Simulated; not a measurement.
# B interstitial in AlBO₃: how the atoms around it move

A B interstitial in AlBO₃, a crystal with space group R3̄c: charge state +3, in a supercell of 81 atoms. The atoms were relaxed with PBEsol.

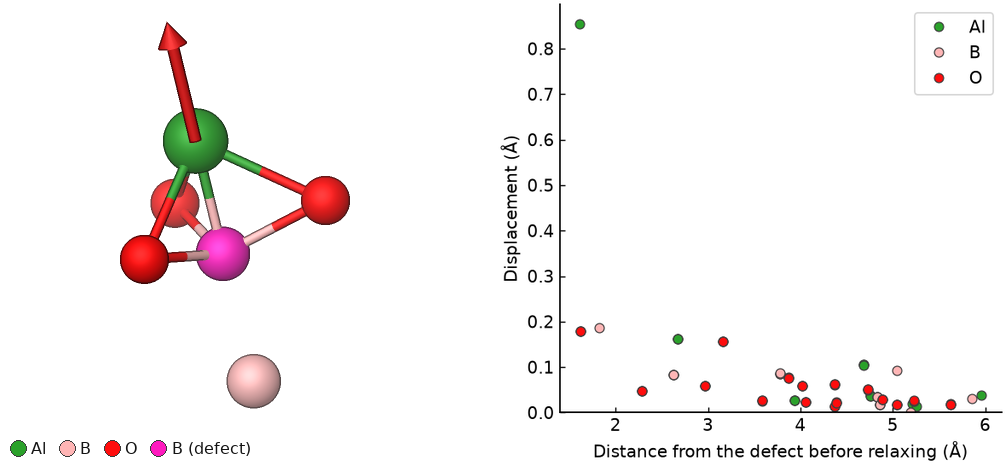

Left: the surroundings of the defect before relaxing, with arrows 2 times as long as the displacements. Right: how far each other atom moves.

The nearest neighbours of the B atom are one Al and three O. Some of them move toward it and others away: Al from 1.61 Å to 2.30 Å; O from 1.62 Å to 1.41 Å. One B from farther out comes as near as that, 2.18 Å away. B itself leaves the site's centre by 0.17 Å. The largest displacement of another atom is 0.85 Å; beyond 4.5 Å, half the shortest distance between a defect and its periodic image, no atom moves by more than 0.11 Å.

The run (relaxation of atoms, PBEsol, Al16B17O48, 81 atoms, charge +3, k-mesh 1×1×1, cutoff 420 eV) took 81 s on 4 threads of Arm Neoverse V1, shared host.
